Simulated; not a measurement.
# EuClF: which moments are parallel?

EuClF in the tetragonal space group P4/nmm. Collinear spins, LDA+U. Red arrows stand for moments up, blue ones for moments down; the arrows' direction in space is only a way to draw them. Other atoms are drawn small. Thin lines mark a cell that repeats in the calculation.

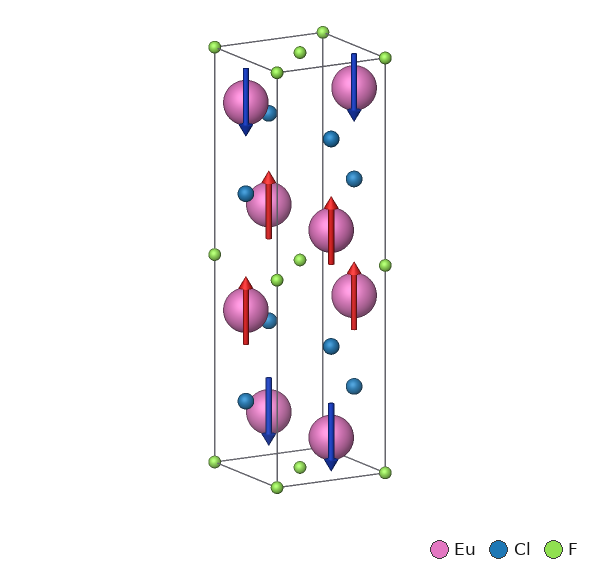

The Eu atoms carry 6.76 μB each, as the program attributes them to the atoms. Counted once each, as many moments point up as down, so the order is antiferromagnetic; the picture shows some atoms more than once. Seen from any one Eu atom, all eight Eu at 4.07 Å are parallel; all four Eu at 5.02 Å are antiparallel; all four Eu at 5.78 Å are parallel. Whether this order is the lowest in energy takes runs of other orders to tell.

Cost of the run (SCF, LDA+U, spin-polarised, EuClF, 12 atoms, k-mesh 6×6×2, cutoff 420 eV): 11 s of wall time on 4 threads of Arm Neoverse V1, shared host.
